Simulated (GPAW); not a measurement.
**A GW chain in GPAW: Ca3BiN (Pm-3m)**

Wanted: ground state, empty states, screening and self-energy for Ca3BiN (Pm-3m).

Calculated with GPAW 26.7.0; LDA and many-body steps on it, plane waves.

**1. Starting point**

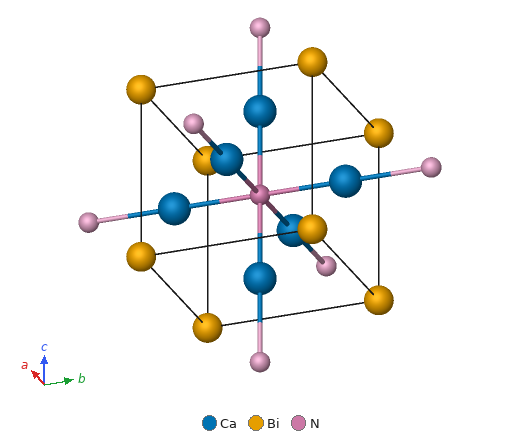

The starting structure, seen from a free direction (calcium blue, bismuth orange, nitrogen pink). Some periodic images of atoms are drawn too.

As a file:

```
Ca Bi N
1.0
     4.88840    0.00000    0.00000
     0.00000    4.88840    0.00000
     0.00000    0.00000    4.88840
Ca Bi N
3 1 1
Cartesian
  0.0000 2.4442 2.4442
  2.4442 0.0000 2.4442
  2.4442 2.4442 0.0000
  0.0000 0.0000 0.0000
  2.4442 2.4442 2.4442
```

The cell and positions come from the Crystallography Open Database and are kept as given unless a step says otherwise. Spin-orbit coupling is left out unless a step names it.

**2. Ground state**

This step: GPAW 26.7.0; DFT, LDA, plane waves, PAW.

The ground-state density comes first.

The input, run.py:

```python
import json
import numpy as np
from gpaw.mpi import world
from ase import Atoms
from gpaw import GPAW, PW, FermiDirac

atoms = Atoms(['Ca', 'Ca', 'Ca', 'Bi', 'N'],
    cell=[[4.8884000000, 0.0000000000, 0.0000000000],
      [0.0000000000, 4.8884000000, 0.0000000000],
      [0.0000000000, 0.0000000000, 4.8884000000]],
    scaled_positions=[[0.0000000000, 0.5000000000, 0.5000000000],
      [0.5000000000, 0.0000000000, 0.5000000000],
      [0.5000000000, 0.5000000000, 0.0000000000],
      [0.0000000000, 0.0000000000, 0.0000000000],
      [0.5000000000, 0.5000000000, 0.5000000000]],
    pbc=(True, True, True))
calc = GPAW(mode=PW(600),
    xc='LDA',
    kpts={'size': (6, 6, 6), 'gamma': True},
    occupations=FermiDirac(0.001),
    nbands=-8,
    convergence={'density': 1e-6, 'bands': -3},
    maxiter=100,
    txt='gs.txt')
atoms.calc = calc
res = {'energy': atoms.get_potential_energy()}
kpts = calc.get_ibz_k_points()
res['kpts'] = kpts
res['eigenvalues'] = [calc.get_eigenvalues(kpt=k) for k in range(len(kpts))]
res['n_electrons'] = calc.get_number_of_electrons()
calc.write('gs.gpw')

if world.rank == 0:
    with open('result.json', 'w') as f:
        json.dump(res, f, default=lambda x: x.tolist())
```

Run with:

```bash
> mpirun -n 4 gpaw python run.py
```

Numbers of over 12 decimals in the logs are rounded to 6 here.

The program printed:

```text
__  _  _
 | _ |_)|_||  |
 |__||  | ||/\| - 26.7.0

Input parameters:
  mode=PW(ecut=600.0),
  convergence={'density': 1e-06, 'bands': -3},
  kpts=MonkhorstPack(size=(6, 6, 6), gamma=True),
  maxiter=100,
  nbands=-8,
  occupations=Occupations(name='fermi-dirac', width=0.001, fixmagmom=False),
  xc=XC(name='LDA')
  [... matrices ...]
Diagonalizing LCAO Hamiltonian
Converting LCAO to pw mode
    .-----------.
   /|           |
  / |           |
 *  |           |
 |  |           |
 |Ca|   N       |
 |  .--Ca-------.
 | /           /
 |/     Ca    /
 Bi----------*

Atoms  # Å, Bohr magnetons
|   | symbol |        x |        y |        z |    initial magnetic moments |
| 0 |     Ca | 0.000000 | 2.444200 | 2.444200 | ( 0.0000,  0.0000,  0.0000) |
| 1 |     Ca | 2.444200 | 0.000000 | 2.444200 | ( 0.0000,  0.0000,  0.0000) |
| 2 |     Ca | 2.444200 | 2.444200 | 0.000000 | ( 0.0000,  0.0000,  0.0000) |
| 3 |     Bi | 0.000000 | 0.000000 | 0.000000 | ( 0.0000,  0.0000,  0.0000) |
| 4 |      N | 2.444200 | 2.444200 | 2.444200 | ( 0.0000,  0.0000,  0.0000) |

Unit cell  # Å
| periodic |        x |        y |        z |  lengths |    angles |
|      yes | 4.888400 | 0.000000 | 0.000000 | 4.888400 | 90.000000 |
|      yes | 0.000000 | 4.888400 | 0.000000 | 4.888400 | 90.000000 |
|      yes | 0.000000 | 0.000000 | 4.888400 | 4.888400 | 90.000000 |

Number of symmetries: 48
Symmetry operations  # r_c * U_cc + t_c -> r_c
|    | kind |            matrix            |
|  0 |  E   |  1, 0, 0,  0, 1, 0,  0, 0, 1 |
|  1 |  σ   |  1, 0, 0,  0, 1, 0,  0, 0,-1 |
|  2 |  σ   |  1, 0, 0,  0, 0, 1,  0, 1, 0 |
|  3 |  C4  |  1, 0, 0,  0, 0, 1,  0,-1, 0 |
|  4 |  C4  |  1, 0, 0,  0, 0,-1,  0, 1, 0 |
|  5 |  σ   |  1, 0, 0,  0, 0,-1,  0,-1, 0 |
|  6 |  σ   |  1, 0, 0,  0,-1, 0,  0, 0, 1 |
|  7 |  C2  |  1, 0, 0,  0,-1, 0,  0, 0,-1 |
|  8 |  σ   |  0, 1, 0,  1, 0, 0,  0, 0, 1 |
|  9 |  C2  |  0, 1, 0,  1, 0, 0,  0, 0,-1 |
| 10 |  C3  |  0, 1, 0,  0, 0, 1,  1, 0, 0 |
| 11 |  S6  |  0, 1, 0,  0, 0, 1, -1, 0, 0 |
| 12 |  S6  |  0, 1, 0,  0, 0,-1,  1, 0, 0 |
| 13 |  C3  |  0, 1, 0,  0, 0,-1, -1, 0, 0 |
| 14 |  C4  |  0, 1, 0, -1, 0, 0,  0, 0, 1 |
| 15 |  S4  |  0, 1, 0, -1, 0, 0,  0, 0,-1 |
| 16 |  C3  |  0, 0, 1,  1, 0, 0,  0, 1, 0 |
| 17 |  S6  |  0, 0, 1,  1, 0, 0,  0,-1, 0 |
| 18 |  σ   |  0, 0, 1,  0, 1, 0,  1, 0, 0 |
| 19 |  C4  |  0, 0, 1,  0, 1, 0, -1, 0, 0 |
| 20 |  C2  |  0, 0, 1,  0,-1, 0,  1, 0, 0 |
| 21 |  S4  |  0, 0, 1,  0,-1, 0, -1, 0, 0 |
| 22 |  S6  |  0, 0, 1, -1, 0, 0,  0, 1, 0 |
| 23 |  C3  |  0, 0, 1, -1, 0, 0,  0,-1, 0 |
| 24 |  S6  |  0, 0,-1,  1, 0, 0,  0, 1, 0 |
| 25 |  C3  |  0, 0,-1,  1, 0, 0,  0,-1, 0 |
| 26 |  C4  |  0, 0,-1,  0, 1, 0,  1, 0, 0 |
| 27 |  σ   |  0, 0,-1,  0, 1, 0, -1, 0, 0 |
| 28 |  S4  |  0, 0,-1,  0,-1, 0,  1, 0, 0 |
| 29 |  C2  |  0, 0,-1,  0,-1, 0, -1, 0, 0 |
| 30 |  C3  |  0, 0,-1, -1, 0, 0,  0, 1, 0 |
| 31 |  S6  |  0, 0,-1, -1, 0, 0,  0,-1, 0 |
| 32 |  C4  |  0,-1, 0,  1, 0, 0,  0, 0, 1 |
| 33 |  S4  |  0,-1, 0,  1, 0, 0,  0, 0,-1 |
| 34 |  S6  |  0,-1, 0,  0, 0, 1,  1, 0, 0 |
| 35 |  C3  |  0,-1, 0,  0, 0, 1, -1, 0, 0 |
| 36 |  C3  |  0,-1, 0,  0, 0,-1,  1, 0, 0 |
| 37 |  S6  |  0,-1, 0,  0, 0,-1, -1, 0, 0 |
| 38 |  σ   |  0,-1, 0, -1, 0, 0,  0, 0, 1 |
| 39 |  C2  |  0,-1, 0, -1, 0, 0,  0, 0,-1 |
| 40 |  σ   | -1, 0, 0,  0, 1, 0,  0, 0, 1 |
| 41 |  C2  | -1, 0, 0,  0, 1, 0,  0, 0,-1 |
| 42 |  C2  | -1, 0, 0,  0, 0, 1,  0, 1, 0 |
| 43 |  S4  | -1, 0, 0,  0, 0, 1,  0,-1, 0 |
| 44 |  S4  | -1, 0, 0,  0, 0,-1,  0, 1, 0 |
| 45 |  C2  | -1, 0, 0,  0, 0,-1,  0,-1, 0 |
| 46 |  C2  | -1, 0, 0,  0,-1, 0,  0, 0, 1 |
| 47 |  i   | -1, 0, 0,  0,-1, 0,  0, 0,-1 |

BZ-sampling:
  Number of BZ points: 216
  Number of IBZ points: 20

  Monkhorst-Pack size: [6, 6, 6]
  Monkhorst-Pack shift: [0.083333, 0.083333, 0.083333]

K-points  # in reciprocal-cell coordinates
|     |                                coordinates |     weight |
|   0 | (  0.00000000,   0.00000000,   0.00000000) | 0.00462963 |
|   1 | (  0.16666667,   0.00000000,   0.00000000) | 0.02777778 |
|   2 | (  0.16666667,   0.16666667,   0.00000000) | 0.05555556 |
|   3 | (  0.16666667,   0.16666667,   0.16666667) | 0.03703704 |
|   4 | (  0.33333333,   0.00000000,   0.00000000) | 0.02777778 |
|   5 | (  0.33333333,   0.16666667,   0.00000000) | 0.11111111 |
|   6 | (  0.33333333,   0.16666667,   0.16666667) | 0.11111111 |
|   7 | (  0.33333333,   0.33333333,   0.00000000) | 0.05555556 |
|   8 | (  0.33333333,   0.33333333,   0.16666667) | 0.11111111 |
|   9 | (  0.33333333,   0.33333333,   0.33333333) | 0.03703704 |
| ... |                                            |            |
|  19 | (  0.50000000,   0.50000000,   0.50000000) | 0.00462963 |

Plane wave coefficients: 3948
Cutoff: 600.0 eV

Spin-components: 1 (collinear spins)
Bands:           33
Projectors:      26
Spin-degeneracy: 2
Datatype:        complex128

  Storage: CPU
  Wave functions: 41_046_720 bytes (10_261_680 per core)
  Projectors: 37_315_200 bytes (9_328_800 per core)
  [... matrices ...]
Parallelization:
  kpt:    4
  domain: 1
  band:   1

Density:
  Valence electrons: 50.0
  Components: 1
  Grid points: [28 28 28]
  Charge: 0.0  # |e|

Potential:
  Grid points: [28 28 28]

species:
  Ca:
    name:    Calcium
    Z:       20.0
    valence: 10
    core:    10
    charge:  0.0  # [|e|]
    compensation charges:
      type: gauss
      rc: 0.37  # [Å]
      lmax: 2
    cutoffs:
      filter: 2.10  # [Å]
      core: 1.17  # [Å]
    projectors
    | kind |    occ | energy [eV] | rcut [Å] |
    |   3s |  2.000 |     -46.826 |    1.175 |
    |   4s |  2.000 |      -3.864 |    1.175 |
    |   3p |  6.000 |     -27.986 |    1.154 |
    |    p |        |      -0.774 |    1.154 |
    |    d |        |       0.000 |    0.937 |

    Using partial waves for Ca as LCAO basis

  Bi:
    name:    Bismuth
    Z:       83.0
    valence: 15
    core:    68
    charge:  0.0  # [|e|]
    compensation charges:
      type: gauss
      rc: 0.38  # [Å]
      lmax: 2
    cutoffs:
      filter: 2.23  # [Å]
      core: 2.33  # [Å]
    projectors
    | kind |    occ | energy [eV] | rcut [Å] |
    |   6s |  2.000 |     -14.665 |    1.286 |
    |   6p |  3.000 |      -4.777 |    1.275 |
    |   5d | 10.000 |     -27.225 |    1.349 |
    |    s |        |      12.546 |    1.286 |
    |    p |        |      22.434 |    1.275 |
    |    d |        |      -0.013 |    1.349 |

    Using partial waves for Bi as LCAO basis

  N:
    name:    Nitrogen
    Z:       7.0
    valence: 5
    core:    2
    charge:  0.0  # [|e|]
    compensation charges:
      type: gauss
      rc: 0.18  # [Å]
      lmax: 2
    cutoffs:
      filter: 1.11  # [Å]
      core: 0.96  # [Å]
    projectors
    | kind |    occ | energy [eV] | rcut [Å] |
    |   2s |  2.000 |     -18.420 |    0.603 |
    |   2p |  3.000 |      -7.237 |    0.529 |
    |    s |        |       8.791 |    0.603 |
    |    p |        |      19.974 |    0.529 |
    |    d |        |       0.000 |    0.577 |

    Using partial waves for N as LCAO basis

Reference energy: -641408.460681  # eV

eigensolver:
  PPCG
  Converge bands: -3
  niter=2

density mixing:
  MSR1-Mixer
  Pratt-step length: 0.05
  Maximum mixing coefficient: 0.75
  Old densities: 10
  SVD Regularization: 0.005
  Good broyden scale: 1.0
  Trust region scale: 1.0
  Backstep threshold: 4.0
  History deletion threshold: 6.0
  Fourier metric: weight=20.0, sigma=0.015

occupation numbers:
  Fermi-Dirac:
    width: 0.0010  # eV

poisson solver:
  ecut: 4800.0  # eV

xc functional:
  name: None

Initialization done in: 2.624 s

convergence criteria:
- Maximum integral of absolute [dens]ity change: 1e-06 electrons / valence electron
- Maximum [total energy] change in last 3 cyles: 0.0005 eV / valence electron
- Maximum integral of absolute [eigenst]ate change: 4e-08 eV^2 / valence electron
maximum number of iterations: 100

SCF iterations
|iter     |     time |      energy | eigst |  dens |
|iter:   1|  |  -30.302818 | +1.54 |       |
|iter:   2|  |  -29.480706 | +0.26 | -1.14 |
|iter:   3|  |  -27.341630 | -0.04 | -1.20 |
|iter:   4|  |  -27.264745 | -0.55 | -1.54 |
|iter:   5|  |  -27.238027 | -1.12 | -1.75 |
|iter:   6|  |  -27.237491 | -1.51 | -2.56 |
|iter:   7|  |  -27.237775c| -2.04 | -2.86 |
|iter:   8|  |  -27.237786c| -2.44 | -3.90 |
|iter:   9|  |  -27.237787c| -2.72 | -4.18 |
|iter:  10|  |  -27.237788c| -2.61 | -4.70 |
|iter:  11|  |  -27.237788c| -2.89 | -5.34 |
|iter:  12|  |  -27.237788c| -3.23 | -5.93 |
|iter:  13|  |  -27.237788c| -3.58 | -6.43c|
|iter:  14|  |  -27.237788c| -4.01 | -7.07c|
|iter:  15|  |  -27.237788c| -4.35 | -7.58c|
|iter:  16|  |  -27.237788c| -4.68 | -8.13c|
|iter:  17|  |  -27.237788c| -4.82 | -8.78c|
|iter:  18|  |  -27.237788c| -5.11 | -9.48c|
|iter:  19|  |  -27.237788c| -5.35 | -9.87c|
|iter:  20|  |  -27.237788c| -5.58 |-10.41c|
|iter:  21|  |  -27.237788c| -5.93 |-10.80c|
|iter:  22|  |  -27.237788c| -6.24 |-11.39c|
|iter:  23|  |  -27.237788c| -6.31 |-11.77c|
|iter:  24|  |  -27.237788c| -6.63 |-11.87c|
|iter:  25|  |  -27.237788c| -7.09 |-12.12c|
|iter:  26|  |  -27.237788c| -7.57c|-12.36c|

Converged in 26 steps
SCF loop duration: 28.142 s (1.082 s/step)
Energy contributions relative to reference atoms: (reference = -641408.460681)
  [... matrices ...]
Energy contributions:
  Kinetic:          20.687223
  Coulomb:         -10.387379
  Zero:             -3.252158
  External:          0.000000
  Xc:              -34.285472
  Entropy:          -0.000000
  Spinorbit:         0.000000
  ----------------------------
  Free energy:     -27.237788
  Extrapolated:    -27.237788

dipole moment: (-35.229101, -35.229101, -35.229101)  # |e|*Ang

Fermi level: 6.060
Eigenvalues  # (at kpt = [0.000, 0.000, 0.000])
| band index |      eig [eV] | occ [0-2] |
|          0 |       -34.174 |     2.000 |
|        ... |               |           |
|         17 |        -6.209 |     2.000 |
|         18 |        -4.477 |     2.000 |
|         19 |         4.429 |     2.000 |
|         20 |         4.429 |     2.000 |
|         21 |         4.429 |     2.000 |
|         22 |         5.940 |     2.000 |
|         23 |         5.940 |     2.000 |
|         24 |         5.940 |     2.000 |
|         25 |         6.306 |     0.000 |
|         26 |         6.306 |     0.000 |
|         27 |         6.871 |     0.000 |
|         28 |         7.404 |     0.000 |
|         29 |         7.404 |     0.000 |
|         30 |         7.404 |     0.000 |
|         31 |        10.018 |     0.000 |
|         32 |        10.020 |     0.000 |

Gap: 0.367 eV
Transition (v -> c):
  (s=0, k=0, n=24, [0.00, 0.00, 0.00]) -> (s=0, k=0, n=25, [0.00, 0.00, 0.00])
No difference between direct/indirect transitions
# Writing to gs.gpw (mode='')
  [... matrices ...]
```

The job ended after 33 s (4 MPI ranks of Intel Xeon Platinum 8175M at 2.50GHz (Skylake/Cascade Lake), shared host; peak memory 0.83 GiB; 2.2 min of CPU time).

Numbers from this step:

* total energy: -27.24 eV
* gap: 0.3666 eV
* k of the valence top: 0, 0, 0
* k of the conduction bottom: 0, 0, 0
* least direct gap: 0.3666 eV

The gap is direct, at Γ.

**3. Empty states on the mesh, 2×2×2 mesh, 403 bands**

The sums over transitions need many empty states on a uniform mesh; this step solves for them.

The input, run.py:

```python
import json
import numpy as np
from gpaw.mpi import world
from gpaw import GPAW

calc = GPAW('gs.gpw').fixed_density(kpts={'size': (2, 2, 2), 'gamma': True},
    parallel={'domain': 1, 'band': 1},
    txt='nscf.txt')
calc.diagonalize_full_hamiltonian(nbands=403)
calc.write('full.gpw', mode='all')
res = {}
kpts = calc.get_ibz_k_points()
res['kpts'] = kpts
res['eigenvalues'] = [calc.get_eigenvalues(kpt=k) for k in range(len(kpts))]
res['n_electrons'] = calc.get_number_of_electrons()

if world.rank == 0:
    with open('result.json', 'w') as f:
        json.dump(res, f, default=lambda x: x.tolist())
```

Run with:

```bash
> mpirun -n 4 gpaw python run.py
```

The program printed:

```text
Diagonalizing LCAO Hamiltonian
Converting LCAO to pw mode
convergence criteria:
- Maximum integral of absolute [eigenst]ate change: 4e-08 eV^2 / valence electron
maximum number of iterations: 100

SCF iterations
|iter     |     time |      energy | eigst |  dens |
|iter:   1|  |             | +1.60 |       |
|iter:   2|  |             | +0.48 |       |
|iter:   3|  |             | -0.29 |       |
[...]
|iter:  40|  |             | -7.16 |       |
|iter:  41|  |             | -7.36 |       |
|iter:  42|  |             | -7.53c|       |
SCF steps: 42
  __  _  _
 | _ |_)|_||  |
 |__||  | ||/\| - 26.7.0

Input parameters:
  mode=PW(ecut=600.0),
  convergence={'density': 1e-06, 'bands': -3},
  gpts=array([28, 28, 28]),
  kpts=MonkhorstPack(size=(2, 2, 2), gamma=True),
  maxiter=100,
  nbands=33,
  occupations=Occupations(name='fermi-dirac', width=0.001, fixmagmom=False),
  parallel={'domain': 1, 'band': 1},
  xc=XC(name='LDA')
Matrix size: 3887x3887
# Writing to full.gpw (mode='all')
  [... matrices ...]

timing:  # [seconds]
  Total: 43.159  # ━━━━━━━━━━━━━━━━━━━━━━━━━━━━━━━━━━━━━━━━━━━━━━━━━━━━━━━━━━
```

Run time: 56 s. Hardware: 4 MPI ranks; peak memory 4.6 GiB; 3.7 min of CPU time.

Numbers from this step:

```yaml
gap: 0.3666 eV
k_of_the_valence_top: 0, 0, 0
k_of_the_conduction_bottom: 0, 0, 0
least_direct_gap: 0.3666 eV
k_points_computed: 4
lowest_point_of_the_top_converged_band_above_the_valence_top: 114.6341 eV
```

On this mesh the gap is 0.367 eV.

(Part 1 of 2 ends here.)

[Paths, hosts, dates, memory and timing lines, banners, echoed tables and standing remarks are left out of the program output.]

[Logs are printed without paths, hosts, clocks, repeated set-up lines and the standing remarks that a program may print on its own settings, such as how far it seeks lower states.]

[Runs of the session that timed out or met a known fault of the program may be left out.]

[Hosts, paths, dates, database ids (printed as entryN), source tags and the programs' standing remarks are cut or masked in the printed files.]
